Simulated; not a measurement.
## Li_Si in SiC (P6_3mc), charge −1

One charge state (−1) of a substitutional impurity in SiC (P6_3mc), run in a cell of 108 host atoms with 1 Si taken out and 1 Li put in.

Method: plane-wave PAW DFT, r2SCAN; relaxation and single points of a defect supercell at fixed charge in a uniform background.

## 1. The structure

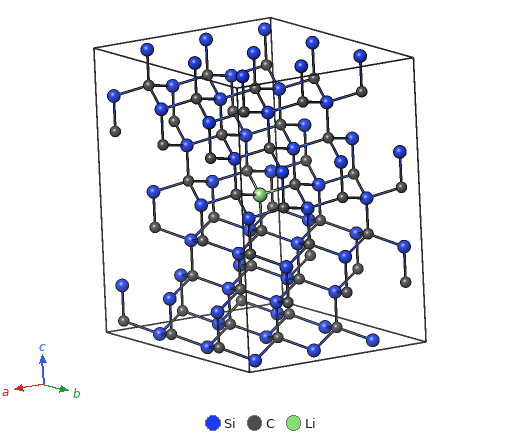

The cell as given, from a free direction (silicon blue, carbon dark grey, lithium green). Some periodic images of atoms are drawn too.

The cell holds 108 atoms: 53 Si, 54 C and 1 Li. Cell: a = 9.236 Å, b = 9.236 Å, c = 15.108 Å, α = 90.0°, β = 90.0°, γ = 120.0°. It derives from SiC (space group P6_3mc). Nearest the centre at fractional (0.667, 0.667, 0.500): Li101 at 0.00 Å, C71 at 1.89 Å, C107 at 1.89 Å, C59 at 1.89 Å, C104 at 1.89 Å, Si77 at 3.08 Å, Si53 at 3.08 Å, Si5 at 3.08 Å. The cell carries charge −1.

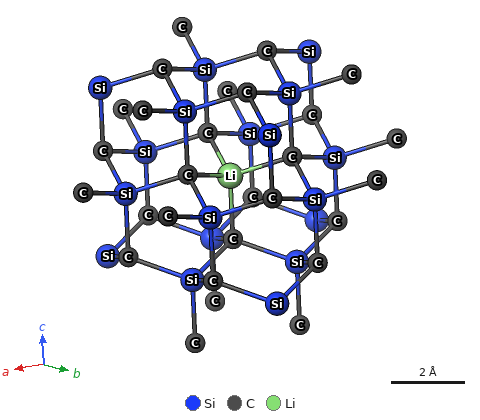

The atoms within 5 Å of the centre.

Known beforehand: the electronic dielectric constant, (7.09, 7.09, 7.35), and the static one, (10.43, 10.43, 10.95), computed on the host (DFPT, PBEsol, on the r2SCAN cell), and a cell off the functional's own equilibrium shifts the ionic part.

The cell's shortest repeat is 9.2 Å.

The run is spin-polarised, with the moment locked to 2 μB.

## 2. Relaxing the atoms, r2SCAN

Each atom starts 0.05 Å or so off its site in a random direction: a symmetric start keeps its symmetry, and would miss off-centre moves and Jahn–Teller distortions. Forces are taken at one point at (¼, ¼, ¼). The cell holds 1 electron more than the neutral one, with a uniform background that keeps it neutral on the whole. The moment is locked at 2 μB to get this spin state; other moments, where tried, are runs of their own.

qm1_M2.relax/input.yaml

```yaml
crystal:
  lattice:
    - [9.23599493, 0.0, 0.0]
    - [-4.61799746, 7.99860624, 0.0]
    - [0.0, 0.0, 15.1078644]
  atoms:
    - { symbol: Si, position: [0.11111111, 0.22222222, 0.8329854] }
    - { symbol: Si, position: [0.22222222, 0.11111111, 0.3329854] }
[... 2 atom lines left out ...]
    - { symbol: Si, position: [0.0, 0.0, 0.49972248] }
[... 2 atom lines left out ...]
    - { symbol: C, position: [0.0, 0.0, 0.37436694] }
[... 2 atom lines left out ...]
    - { symbol: C, position: [0.22222222, 0.11111111, 0.54152848] }
[... 2 atom lines left out ...]
    - { symbol: Si, position: [0.22222222, 0.44444444, 0.3329854] }
    - { symbol: Si, position: [0.22222222, 0.44444444, 0.66650102] }
[... 7 atom lines left out ...]
    - { symbol: C, position: [0.22222222, 0.44444444, 0.54152848] }
[... 5 atom lines left out ...]
    - { symbol: Si, position: [0.0, 0.66666667, 0.49972248] }
[... 2 atom lines left out ...]
    - { symbol: C, position: [0.0, 0.66666667, 0.37436694] }
    - { symbol: C, position: [0.11111111, 0.88888889, 0.70799668] }
[... 1 atom line left out ...]
    - { symbol: C, position: [0.22222222, 0.77777778, 0.54152848] }
[... 5 atom lines left out ...]
    - { symbol: Si, position: [0.33333333, 0.0, 0.49972248] }
[... 3 atom lines left out ...]
    - { symbol: C, position: [0.44444444, 0.22222222, 0.70799668] }
[... 1 atom line left out ...]
    - { symbol: C, position: [0.55555556, 0.11111111, 0.54152848] }
[... 2 atom lines left out ...]
    - { symbol: Si, position: [0.55555556, 0.44444444, 0.3329854] }
    - { symbol: Si, position: [0.55555556, 0.44444444, 0.66650102] }
[... 1 atom line left out ...]
    - { symbol: Si, position: [0.33333333, 0.33333333, 0.49972248] }
[... 2 atom lines left out ...]
    - { symbol: C, position: [0.33333333, 0.33333333, 0.37436694] }
    - { symbol: C, position: [0.44444444, 0.55555556, 0.70799668] }
    - { symbol: C, position: [0.55555556, 0.44444444, 0.20799668] }
    - { symbol: C, position: [0.55555556, 0.44444444, 0.54152848] }
[... 2 atom lines left out ...]
    - { symbol: Si, position: [0.55555556, 0.77777778, 0.3329854] }
    - { symbol: Si, position: [0.55555556, 0.77777778, 0.66650102] }
[... 1 atom line left out ...]
    - { symbol: Si, position: [0.33333333, 0.66666667, 0.49972248] }
[... 2 atom lines left out ...]
    - { symbol: C, position: [0.33333333, 0.66666667, 0.37436694] }
    - { symbol: C, position: [0.44444444, 0.88888889, 0.70799668] }
    - { symbol: C, position: [0.55555556, 0.77777778, 0.20799668] }
    - { symbol: C, position: [0.55555556, 0.77777778, 0.54152848] }
[... 2 atom lines left out ...]
    - { symbol: Si, position: [0.88888889, 0.11111111, 0.3329854] }
    - { symbol: Si, position: [0.88888889, 0.11111111, 0.66650102] }
[... 1 atom line left out ...]
    - { symbol: Si, position: [0.66666667, 0.0, 0.49972248] }
[... 2 atom lines left out ...]
    - { symbol: C, position: [0.66666667, 0.0, 0.37436694] }
[... 2 atom lines left out ...]
    - { symbol: C, position: [0.88888889, 0.11111111, 0.54152848] }
[... 2 atom lines left out ...]
    - { symbol: Si, position: [0.88888889, 0.44444444, 0.3329854] }
    - { symbol: Si, position: [0.88888889, 0.44444444, 0.66650102] }
[... 1 atom line left out ...]
    - { symbol: Si, position: [0.66666667, 0.33333333, 0.49972248] }
[... 2 atom lines left out ...]
    - { symbol: C, position: [0.66666667, 0.33333333, 0.37436694] }
    - { symbol: C, position: [0.77777778, 0.55555556, 0.70799668] }
[... 1 atom line left out ...]
    - { symbol: C, position: [0.88888889, 0.44444444, 0.54152848] }
[... 2 atom lines left out ...]
    - { symbol: Si, position: [0.88888889, 0.77777778, 0.3329854] }
    - { symbol: Si, position: [0.88888889, 0.77777778, 0.66650102] }
[... 1 atom line left out ...]
    - { symbol: Li, position: [0.66666667, 0.66666667, 0.49972248] }
[... 2 atom lines left out ...]
    - { symbol: C, position: [0.66666667, 0.66666667, 0.37436694] }
    - { symbol: C, position: [0.77777778, 0.88888889, 0.70799668] }
    - { symbol: C, position: [0.88888889, 0.77777778, 0.20799668] }
    - { symbol: C, position: [0.88888889, 0.77777778, 0.54152848] }
    - { symbol: C, position: [0.77777778, 0.88888889, 0.04152848] }
  host:
    repeats: [3, 3, 1]
    atoms:
      - { symbol: Si, position: [0.33333333, 0.66666667, 0.8329854] }
      - { symbol: Si, position: [0.66666667, 0.33333333, 0.3329854] }
      # ... 10 more atoms of the perfect host
total_charge: -1
basis:
  ecutwfc: 500
  xc_grid: 2
hamiltonian:
  xc: r2scan
  pseudopotentials: { kind: paw, paw: { folder: soft_1 } }
kpoints:
  mp_grid: { grid: [1, 1, 1], shift: [0.25, 0.25, 0.25] }
magnetization:
  spin_polarized: true
  initial_magnetization: 2
  spin_locking: { lock_magnetization: hard }
scf:
  occupations: { method: fixed }
  max_iter: 60
output:
  forces: true
  charged_corrections:
    epsilon: [7.09, 7.09, 7.35]
    static_epsilon: [10.43, 10.43, 10.95]
    defect_position: [0.666667, 0.666667, 0.499722]
relax:
  f_tol: 0.02
  max_steps: 80
  random_displacement: { amplitude: 0.05, seed: 143 }
checkpoint:
  write: "../qm1_M2.relax.run"
  compress: false
  write_wavefunctions: true
  write_every: 100000
```

Run with:

```
dft run input.yaml --threads 4 --pin off --max-ram 15073MiB --backend cpu --events-out ev --progress --plain --runs-dir out
```

Numbers of over 12 decimals in the logs are rounded to 6 here.

Output:

```text
[... repeated set-up lines and file paths are left out, and long positions are rounded to six places ...]
Warning: This run holds its total moment fixed (magnetization.spin_locking.lock_magnetization: hard) and mixes its density by anderson or broyden (scf.mixing.algorithm, typed or taken by auto). [...]
Engine: dft, aarch64-unknown-linux-gnu
Pseudopotentials: kind: paw
Pseudopotential: Si, paw, valence charge 4, recommended cutoff 500 eV (meta_gga), soft_1/Si.paw
Pseudopotential: C, paw, valence charge 4, recommended cutoff 500 eV (meta_gga), soft_1/C.paw
Pseudopotential: Li, paw, valence charge 3, recommended cutoff 500 eV (meta_gga), soft_1/Li.paw
Functional definition: r2SCAN
  parameter k0 = 0.174
  parameter k1 = 0.065
  parameter a1 = 4.9479
  exchange = r2scan_x(k0 = k0, k1 = k1, a1 = a1)
  correlation = r2scan_c
Crystal: 108 atoms, lattice volume = 1116.095 Å³
Basis set: ecut = 500 eV, 28399 PW (Γ), exchange–correlation on 144×144×240 points (8 copies of the dense FFT grid, shifted against one another)
Bands: 325, of which v1, the nominal top of the filled ones, is band 216 counted from 1 (215 counted from 0)
Symmetry: 1 space group operations
k-points: 1
Non-local potential: Si, projectors of the file, l = 0: 2, l = 1: 2, l = 2: 1
Non-local potential: C, projectors of the file, l = 0: 2, l = 1: 2, l = 2: 1
Non-local potential: Li, projectors of the file, l = 0: 3, l = 1: 2, l = 2: 1
PAW form: soft (Blöchl's): semilocal exchange-correlation on the pseudo side does not see the compensation charge
PAW frozen core: Si, regenerated for the run's functional (the file was generated under x = pbe(κ = 0.804, μ = 0.219515), c = pbe(β = 0.066725))
PAW frozen core: C, regenerated for the run's functional (the file was generated under x = pbe(κ = 0.804, μ = 0.219515), c = pbe(β = 0.066725))
PAW one-centre angular grid: Si, 302 points (default); XC on 160 Gauss nodes
PAW one-centre angular grid: C, 302 points (default); XC on 219 of its mesh's 2255 points in the sphere
PAW one-centre angular grid: Li, 302 points (default); XC on 295 of its mesh's 2161 points in the sphere
Initial density: superposition of atomic densities (chi_scale 0.1, normalization cell, long waves kept (reshape's long-wave potential 0.22 eV rms))
Starting moments: Σ|m| = 2 μB on 108 of 108 sites
Initial wavefunctions: pseudopotential atomic-orbital guess
Functional: x = r2scan, c = r2scan; τ floored in thin density (d = 2e-4 eV/Å³)
SCF iter   1: F=—  HF=-47755.148305 eV  |F-HF|=—  |Δ(HF+E_count)|=         —  Δρ=7.20e-2 (↑7.20e-2 ↓7.04e-2)  dr2=3.07e2  dr2_τ=7.35e0  dr2_m=3.09e-2  M=2.000 μB ∫|m|=2.003 μB  β_m=1.20  ethr=3.10e-3  ⟨swp⟩=5.0  Hψ=2214  notcnv=0  defer=210
preconditioner: auto → Resta (q_TF=auto, 2.329 Å⁻¹)  ε∞=3.9  [insulator: Δε(μ)=0.069 eV  Ē_g=13.647 eV  n_scr=244 (ndim 8)  ℏωp=23.0 eV  f_vac=0.000  ε∞_Penn≈3.9]
spin=Collinear: Resta preconditioning applied to the charge; magnetization (m = ρ↑ − ρ↓) channel mixes plain (no charge-response kernel on spin).
SCF iter   2: F=—  HF=-47697.699349 eV  |F-HF|=—  |Δ(HF+E_count)|=    5.74e1  Δρ=4.18e-2 (↑4.14e-2 ↓4.18e-2)  dr2=9.28e1  dr2_τ=4.32e-1  dr2_m=2.00e-1  M=2.000 μB ∫|m|=2.453 μB  β_m=1.20  ethr=3.10e-3  ⟨swp⟩=3.0  Hψ=1105  notcnv=0  defer=214  κ⁻¹=1.0e0(r=1)
SCF iter   3: F=—  HF=-47680.980846 eV  |F-HF|=—  |Δ(HF+E_count)|=    1.67e1  Δρ=1.77e-2 (↑1.77e-2 ↓1.74e-2)  dr2=1.09e1  dr2_τ=6.39e-2  dr2_m=8.32e-2  M=2.000 μB ∫|m|=2.614 μB  β_m=1.20  ethr=3.10e-3  ⟨swp⟩=3.5  Hψ=1111  notcnv=0  defer=214  κ⁻¹=9.2e-2(r=2)
SCF iter   4: F=—  HF=-47681.691981 eV  |F-HF|=—  |Δ(HF+E_count)|=   7.11e-1  Δρ=1.06e-2 (↑1.05e-2 ↓1.06e-2)  dr2=2.88e0  dr2_τ=1.56e-2  dr2_m=9.42e-3  M=2.000 μB ∫|m|=2.409 μB  β_m=1.20  ethr=2.53e-3  ⟨swp⟩=3.0  Hψ=974  notcnv=0  defer=214  κ⁻¹=7.2e-3(r=3)
SCF iter   5: F=—  HF=-47682.103645 eV  |F-HF|=—  |Δ(HF+E_count)|=   4.12e-1  Δρ=4.67e-3 (↑4.59e-3 ↓4.67e-3)  dr2=6.03e-1  dr2_τ=3.95e-3  dr2_m=5.54e-3  M=2.000 μB ∫|m|=2.310 μB  β_m=1.20  ethr=6.67e-4  ⟨swp⟩=2.5  Hψ=726  notcnv=0  defer=214  κ⁻¹=2.3e-3(r=4)
SCF iter   6: F=—  HF=-47682.201688 eV  |F-HF|=—  |Δ(HF+E_count)|=   9.80e-2  Δρ=1.51e-3 (↑1.19e-3 ↓1.51e-3)  dr2=7.54e-2  dr2_τ=8.95e-4  dr2_m=6.74e-3  M=2.000 μB ∫|m|=2.293 μB  β_m=1.20  ethr=1.39e-4  ⟨swp⟩=2.5  Hψ=777  notcnv=0  defer=214  κ⁻¹=7.0e-4(r=5)
SCF iter   7: F=—  HF=-47682.218486 eV  |F-HF|=—  |Δ(HF+E_count)|=   1.68e-2  Δρ=1.69e-3 (↑7.57e-4 ↓1.69e-3)  dr2=9.97e-2  dr2_τ=5.98e-4  dr2_m=5.55e-3  M=2.000 μB ∫|m|=2.286 μB  β_m=1.20  ethr=1.74e-5  ⟨swp⟩=2.5  Hψ=780  notcnv=0  defer=214  κ⁻¹=5.8e-5(r=6)
SCF iter   8: F=—  HF=-47682.219704 eV  |F-HF|=—  |Δ(HF+E_count)|=   1.22e-3  Δρ=1.52e-3 (↑7.18e-4 ↓1.52e-3)  dr2=8.59e-2  dr2_τ=4.43e-4  dr2_m=4.13e-3  M=2.000 μB ∫|m|=2.286 μB  β_m=1.20  ethr=1.74e-5  ⟨swp⟩=2.0  Hψ=450  notcnv=0  defer=212  κ⁻¹=4.9e-6(r=7)
SCF iter   9: F=—  HF=-47682.219093 eV  |F-HF|=—  |Δ(HF+E_count)|=   6.11e-4  Δρ=8.46e-4 (↑4.05e-4 ↓8.46e-4)  dr2=1.90e-2  dr2_τ=2.22e-4  dr2_m=1.72e-3  M=2.000 μB ∫|m|=2.288 μB  β_m=1.20  ethr=1.74e-5  ⟨swp⟩=3.0  Hψ=896  notcnv=0  defer=214  κ⁻¹=7.3e-7(r=8)
[...]
NSCF: frozen V_eff on 1 k-points
the band table was solved once a step of the walk had ended and its energy, with any forces and stress, was formed, with the checks that follow a solve (3462 applications of the Hamiltonian). They found nothing against the state; [...]
iter 1 solved again at ethr=1.30e-12 eV; its pass at ethr=3.10e-3 eV (dr2=5.62e-9 eV) is discarded
SCF iter   1: F=—  HF=-47686.780296 eV  |F-HF|=—  |Δ(HF+E_count)|=         —  Δρ=4.57e-7 (↑4.16e-7 ↓4.57e-7)  dr2=5.62e-9  dr2_τ=6.70e-11  dr2_m=2.20e-10  M=2.000 μB ∫|m|=2.294 μB  β_m=1.20  ethr=1.30e-12  ⟨swp⟩=3.0  Hψ=2342  notcnv=0
SCF iter   2: F=-47686.780296 eV  HF=-47686.780296 eV  |F-HF|=2.04e-9  |Δ(HF+E_count)|=   2.54e-9  Δρ=3.27e-7 (↑3.04e-7 ↓3.27e-7)  dr2=3.34e-9  dr2_τ=2.43e-11  dr2_m=3.45e-11  M=2.000 μB ∫|m|=2.294 μB  ethr=1.30e-12  ⟨swp⟩=3.0  Hψ=1093  notcnv=0
SCF 9 converged in 2 iterations: F = -47686.780296 eV  dr2 = 3.34e-9
NSCF: frozen V_eff on 1 k-points
the band table was solved once a step of the walk had ended and its energy, with any forces and stress, was formed, with the checks that follow a solve (2105 applications of the Hamiltonian). They found nothing against the state; [...]
SCF converged after 2 iterations
Stability not checked: this state was not tested for a lower state beside it, because the mixer in use, unlike msr1, does not test its closes by its own steps (another_mixer; see scf.mixing.algorithm and scf.lower_state_search)
Magnetization: 2.0000 μB (217.0000 up, 215.0000 down)
Absolute magnetization: 2.2986 μB (∫|ρ↑−ρ↓|, with the PAW one-centre terms)
Spin contamination: 0.0166 ħ² per cell (⟨S²⟩ above its minimum at these occupations)
Per-site moments (μB) at R_I (Å): [(3.197523452473216e-6, 0.776193), (-0.000552845, 0.774746), (-0.000477749, 0.776476), [... 105 left out ...]
Free energy (F): -47686.780296 eV
Harris-Foulkes:  -47686.780296 eV  (|F-HF|=2.04e-9)
Internal energy: -47686.780296 eV  (E = F + TS)
E sigma→0 (E₀):  -47686.780296 eV
Fermi energy:    9.613893 (↑ 9.497033, ↓ 9.613893) eV
--- Per-component energies (eV) ---
  E_band       = 1246.857513
  E_kinetic    = 7200.436295
  E_local      = -5287.094276  (includes V_loc(G=0)·N_el)
  E_nonlocal   = 2345.608585
  E_hartree    = 1777.205165
  E_xc         = -5443.502449
  E_vxc        = -6336.748067  (∫ρ·V_xc dr)
  E_paw        = -32982.076040  (= ΣΔE_a)
  E_vpaw       = -525.129532  (= ΣTr[D̂ρ^β])
  E_aug_tail   = 0.000925  (compensation charges beyond the density's cutoff)
  E_vtau       = 295.373262  (kinetic-family band-sum trace: ∫τ·v_τ [+ j·A + Jᵃ·Aᵃ] dr)
  E_ewald      = -15291.969757
  E_core_change = -5.388744  (= ΣΔE_core)
  E_smearing   = -0.000000  (= −TS)
  E_closure    = -0.000000  (closes the sum)
  E_deformation_potential = -18.002707  (in the stress; not in F)
  Σ components = -47686.780296   (vs F -47686.780296, Δ=0.00e0)
--- Forces (eV/Å), atoms counted from 1 ---
  atom   1  Si    -0.00289872     0.00133205    -0.00614657
  atom   2  Si     0.00081569     0.00032720     0.00448663
  [... 2 atoms left out ...]
  atom   5  Si     0.00259446     0.01211856    -0.00120284
  [... 23 atoms left out ...]
  atom  29  Si     0.00336798    -0.00351720    -0.00187810
  [... 23 atoms left out ...]
  atom  53  Si    -0.00948401    -0.00447219     0.00308029
  [... 5 atoms left out ...]
  atom  59  C      0.00555610     0.01055236     0.00538258
  [... 5 atoms left out ...]
  atom  65  Si    -0.00193922    -0.00151292     0.00614575
  [... 5 atoms left out ...]
  atom  71  C      0.00031624     0.00174910    -0.00602688
  [... 5 atoms left out ...]
  atom  77  Si     0.00458791     0.00214163     0.00630571
  [... 23 atoms left out ...]
  atom 101  Li     0.00099906    -0.00348455    -0.01245905
  [... 2 atoms left out ...]
  atom 104  C      0.00324888     0.00318158    -0.00019485
  [... 2 atoms left out ...]
  atom 107  C     -0.00066879    -0.00952791     0.00346183
  [... 1 atom left out ...]
  max |Σ_I F_I| component: 8.88e-2 eV/Å
--- Charged-cell corrections in eV (Makov–Payne, q = -1.000 e, ε = [10.430, 10.430, 10.950]) ---
  F (periodic)     = -47686.780296  (uncorrected; the corrections below are reported, never added to it)
  E_corr1          = +0.166523  (monopole, q²α_M/2ε̄L, of the cell on which ε is isotropic)
  F Makov-Payne    = -47686.613773  (F + E_corr1; no measured alignment; for a localised charge, not one spread in a band: unchecked)
  no potential alignment in this run, which stands beside a crystal: run the host's input off dft write-host-input, and read the two finished runs by dft place-levels (neither reads a slab, a wire or a sheet, whose cell leaves a vacuum)
--- Band table (eV) ---
  k-point 0 ↑: bands = ["-35.1508", "-6.6120", "-6.2656", "-6.1433", [... 317 left out ...] "18.0080", "18.0506", "18.0986", "18.1226"]
  k-point 0 ↓: bands = ["-35.1158", "-6.6020", "-6.2457", "-6.1340", [... 317 left out ...] "18.0201", "18.0669", "18.1119", "18.1408"]
--- Relaxed structure (8 steps of the walk, 7 accepted, 0 SCFs on fresh bases) ---
  F+E_penalty+E_count = -47686.78029583 eV   max|allowed force component| = 1.323e-2 eV/Å
  atoms:
    - { symbol: Si, position: [0.111547, 0.221634, 0.832661] }
    - { symbol: Si, position: [0.221572, 0.111337, 0.333459] }
    [... 2 atoms left out ...]
    - { symbol: Si, position: [-0.000851, -0.002188, 0.500638] }
    [... 23 atoms left out ...]
    - { symbol: Si, position: [-0.003002, 0.668638, 0.500476] }
    [... 23 atoms left out ...]
    - { symbol: Si, position: [0.334990, 0.333849, 0.500474] }
    [... 5 atoms left out ...]
    - { symbol: C, position: [0.545454, 0.427988, 0.543813] }
    [... 5 atoms left out ...]
    - { symbol: Si, position: [0.332039, 0.665716, 0.499778] }
    [... 5 atoms left out ...]
    - { symbol: C, position: [0.543802, 0.789364, 0.545775] }
    [... 5 atoms left out ...]
    - { symbol: Si, position: [0.667532, 0.001108, 0.499761] }
    [... 23 atoms left out ...]
    - { symbol: Li, position: [0.668237, 0.665916, 0.503134] }
    [... 2 atoms left out ...]
    - { symbol: C, position: [0.665849, 0.666738, 0.362364] }
    [... 2 atoms left out ...]
    - { symbol: C, position: [0.904803, 0.787619, 0.543930] }
    [... 1 atom left out ...]
```

Run time: 12 min. Hardware: 4 threads of Arm Neoverse V1, shared host; peak memory 5.3 GiB.

Step by step:

```csv
step,energy less that of the first step (eV),largest force component (eV/Å)
1,0.0000,3.2594
2,-3.4797,1.2485
3,-4.3358,0.5689
4,-4.5367,0.2210
5,-4.5485,0.2691
6,-4.5570,0.0743
7,-4.5558,0.2140
8,-4.5594,0.0132
```

Relaxation step 7 was tried and not accepted.

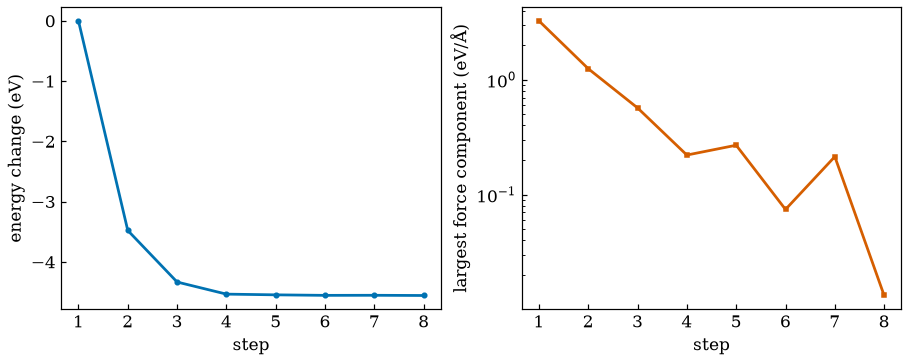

Energy and largest force along the relaxation.

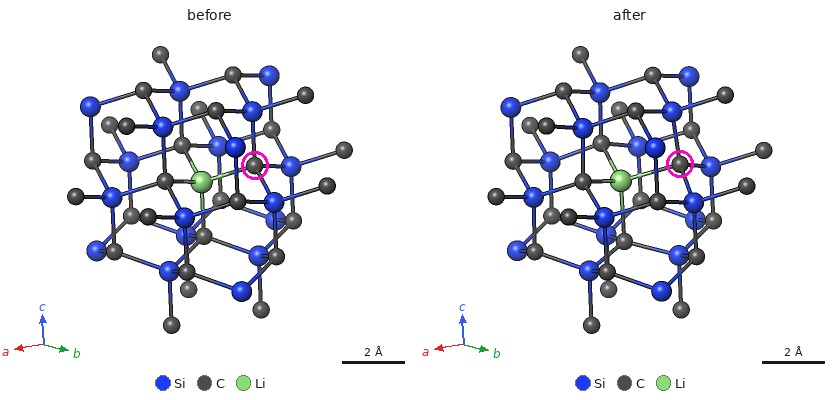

Before and after: the atoms that start within 5 Å of the centre. C71, which moves most, is ringed if it is among them.

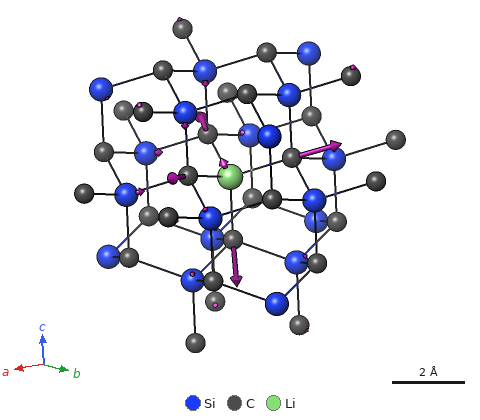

Displacements in the relaxation from the typed sites near the centre, exaggerated, the mean shift taken out; the longest in the cell stands for 0.20 Å.

The atoms that moved most (Å, from the sites as typed, ahead of the random displacement, the mean shift of all atoms taken out):

```csv
atom,dx,dy,dz,length
C71,-0.161,0.093,0.062,0.196
C104,-0.007,0.001,-0.184,0.184
C59,-0.016,-0.131,0.032,0.136
C107,0.102,0.079,0.034,0.134
Li101,0.019,-0.006,0.049,0.053
Si29,-0.036,0.016,0.009,0.040
Si89,-0.028,0.023,0.006,0.037
Si99,0.003,0.003,-0.034,0.034
```

The largest force component ends at 0.0132 eV/Å, within the tolerance of 0.02 eV/Å. The energy fell by 4.56 eV, counted from the randomly displaced start.

Neighbours of Li101 at the end:

```csv
atom,distance (Å)
C107,1.990
C59,2.000
C71,2.085
C104,2.127
Si99,3.010
Si51,3.014
Si29,3.024
Si89,3.031
Si63,3.059
Si5,3.061
Si53,3.073
```

(Part 1 of 2 ends here.)

[Logs are printed without paths, hosts, clocks, repeated set-up lines and the standing remarks that a program may print on its own settings, such as how far it seeks lower states.]

[Hosts, paths, dates, database ids (printed as entryN), source tags and the programs' standing remarks are cut or masked in the printed files.]

[A defect's name tells the site on which it was built; relaxed atoms can leave that site.]

[For some hosts the program warned that the k-mesh of the response run may be too coarse for force constants and the static dielectric constant; such warnings are not shown here.]
